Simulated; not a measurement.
## Single-point calculation of Cs$_{3}$I$_{2}$

System: Cs$_{3}$I$_{2}$, multiplicity 2.
Method: UKS PBE-D4/def2-SVP.

The geometry comes from this level: PBE-D4/def2-SVP.

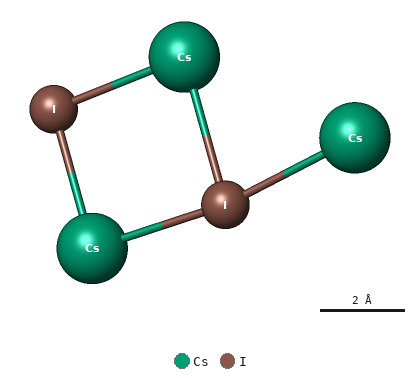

Figure 1. The structure (ball-and-stick view, seen at a tilt). Sticks mark near contacts.

Input:
```yaml
crystal:
  periodic: [false, false, false]
  atoms:
    - {symbol: Cs, position_ang: [3.389525, 3.111275, 0.086888]}
    - {symbol: Cs, position_ang: [-0.327397, -3.241478, 0.052804]}
    - {symbol: Cs, position_ang: [-1.463452, 1.741698, -0.102978]}
    - {symbol: I, position_ang: [1.766839, -0.238530, 0.108860]}
    - {symbol: I, position_ang: [-3.365515, -1.372965, -0.145574]}
basis:
  gaussian: {orbitals: def2-SVP, initial_orbitals: start.molden}
magnetization: {spin_polarized: true, initial_magnetization: 1}
hamiltonian: {xc: pbe, dispersion: d4}
output: {orbitals: {seedname: orbitals}}
```

Machine: 4 threads of Arm Neoverse V2, 23 GiB of memory available, shared host.

Launched with:
```bash
dft run in.yaml --threads 4 --pin off --events-out ev --progress --plain --max-ram 4787MiB
```

What the program printed:
```
Functional definition: PBE
  name "PBE"
  cite "Perdew, Burke & Ernzerhof, Phys. Rev. Lett. 77, 3865 (1996) doi:10.1103/PhysRevLett.77.3865"
  parent pbe
  parameter kappa = 0.804
  parameter beta = 0.06672455060314922
  exchange = pbe_x(kappa = kappa, mu = beta*pi^2/3)
  correlation = pbe_c(beta = beta)
1394 factors; their error is unknown
mean field evaluation 1: about -17852.7485 eV, gradient 2.6e-2 eV
mean field evaluation 2: about -17852.7388 eV, gradient 4.4e-5 eV
mean field evaluation 4: about -17847.0471 eV, gradient 2.7e1 eV
mean field evaluation 8: about -17852.7484 eV, gradient 1.4e-1 eV
mean field evaluation 16: about -17852.7388 eV, gradient 4.7e-4 eV
mean field evaluation 32: about -17852.4851 eV, gradient 2.3e0 eV
mean field -17852.73881132 eV, -656.0760502950 hartree, gradient 4.4e-5 eV, S^2 0.750123; 5 other end points of the search recorded, 0 dependent functions left out
reference -17852.73888695 eV, -656.0760530742 hartree; 39, 38 occupied and 85, 86 virtual orbitals, 1394 factors
Total energy: -17852.90610865 eV, -656.0821983585 hartree
```

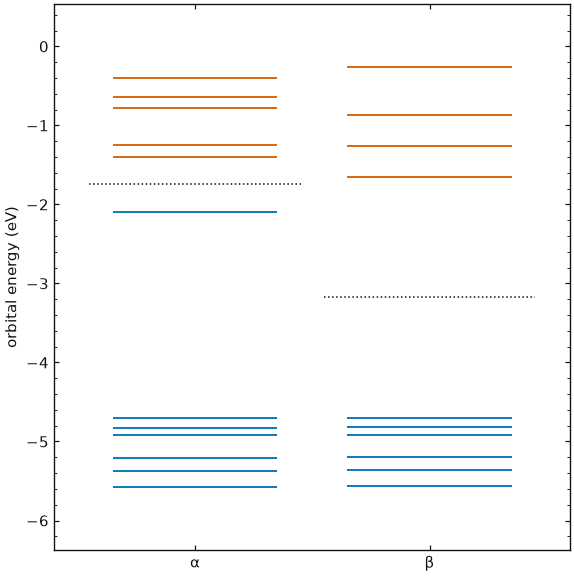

Figure 2. Orbital energies near the frontier for α and β spins; the dotted line parts filled from empty levels, and levels within 0.02 eV of each other stand side by side. α: highest filled −2.10 eV, lowest empty −1.39 eV, 0.71 eV apart; β: highest filled −4.70 eV, lowest empty −1.65 eV, 3.05 eV apart.

Results in brief:

| quantity | value |
| --- | --- |
| outcome | converged |
| total energy | −17852.9061 eV |
| mean-field energy | −17852.7389 eV |
| dispersion energy | −0.1672 eV |
| ⟨S²⟩ | 0.750 |
| SCF solution under orbital rotations | stable |
| HOMO (either spin) | −2.10 eV |
| LUMO (either spin) | −1.65 eV |
| wall time | 9 s (CPU time 33 s) |
| peak memory | 0.35 GiB |
